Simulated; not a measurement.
## Electronic structure of CdTe in real space

Input file:

```
crystal:
  lattice:
    - [0.0, 3.24, 3.24]
    - [3.24, 0.0, 3.24]
    - [3.24, 3.24, 0.0]
  atoms:
    - { symbol: Cd, position: [0.0, 0.0, 0.0] }
    - { symbol: Te, position: [0.75, 0.75, 0.75] }
scf:
  occupations: { method: fixed }
output:
  forces: false
  stress: false
  eigenvalues: true
  eigenstates: { kpoints: [[0, 0, 0]], e_range: [-3, 4] }
  write_density: true
  write_potential: true
  elf: true
  volumetric_format: npy
kpoints:
  mp_grid: { grid: [4, 4, 4] }
hamiltonian:
  xc: pbe0
magnetization:
  noncollinear: true
  spin_orbit: true
```

Run with:

```sh
dft run input.yaml --threads 4 --pin off --max-ram 16384MiB --backend cpu --events-out ev --progress --plain --runs-dir out
```

Below, planes, directions and counts refer to the conventional cell (a = 6.48 Å, b = 6.48 Å, c = 6.48 Å, α = 90.00°, β = 90.00°, γ = 90.00°).

Space group F-43m.

The calculation used DFT PBE0, spin-orbit coupling, plane waves, PAW.

The density is the valence pseudo-density of a PAW calculation; it isn't the true density close to the nuclei.

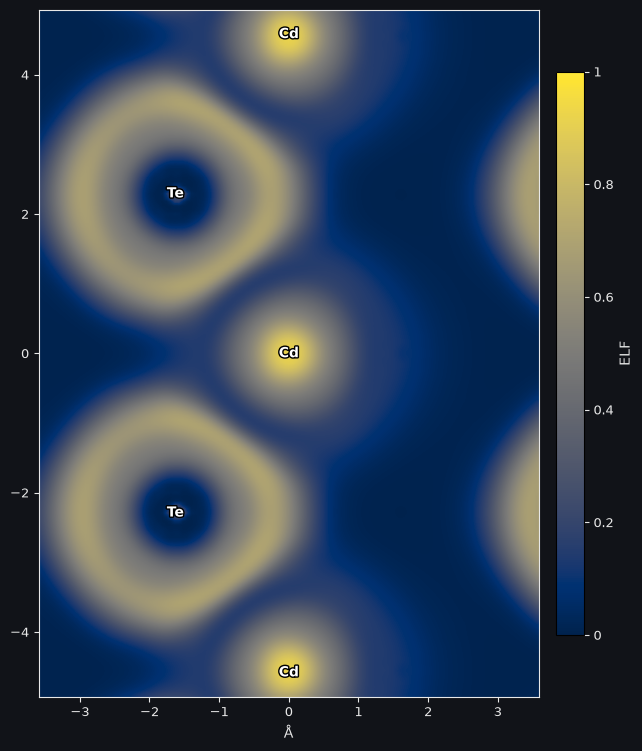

Figure 1. Electron localisation function on the (101) plane of the conventional cell.

Read the bonding off the picture.

The plane passes through Cd and Te nuclei.
Cd–Te (2.81 Å): the ELF is about 0.50 at the midpoint.
The features right at Cd lie inside the PAW spheres, where the map follows smoothed inner orbitals and isn't to be read closely.

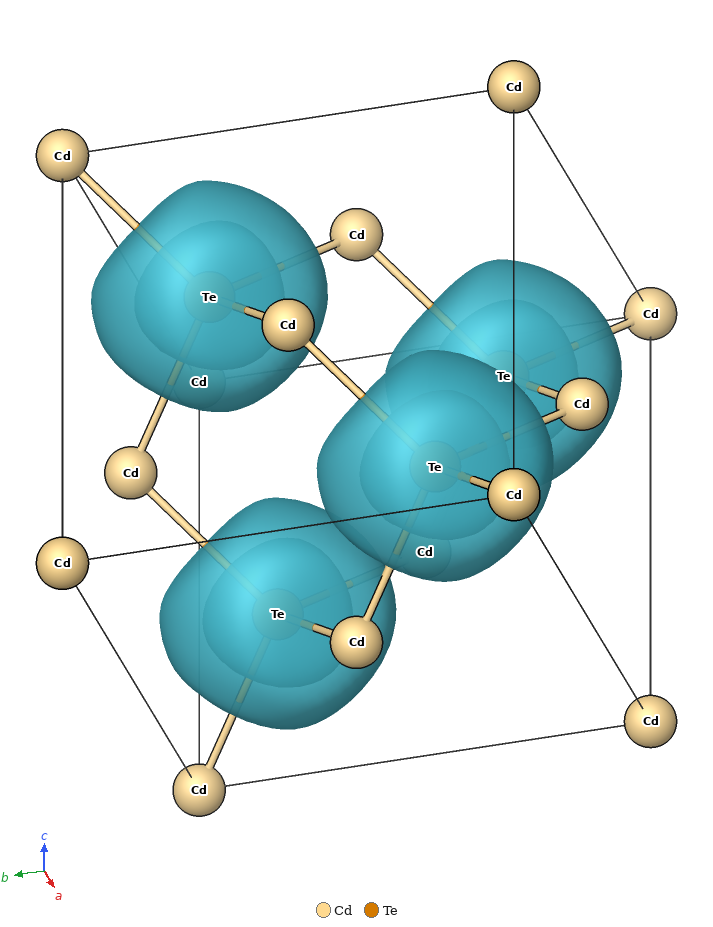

Figure 2. Isosurface of the electron localisation function at 0.55 (cyan), seen at an oblique angle. Only the valence region is drawn (cores and ρ < 0.01 e/Å³ removed). Sticks mark near contacts.

What do the ELF domains correspond to?

The ELF exceeds this value in four regions wrapped around Te (the valence shell of each), counted in one cell of 8 atoms. Any copies at cell faces, edges or corners count once.

Metal or insulator at this level of theory?

It is gapped, with a Kohn–Sham gap of 2.0 eV on the k-point mesh (the band edges may lie off the mesh, which would make the gap smaller).

Time and hardware: the PBE0 single point with spin-orbit coupling behind this (2 atoms in its input) needed 27 s on 4 threads of AMD EPYC 7R43 (Zen 3), with a peak memory of 1.9 GiB. The host was shared, and the program was a development build.
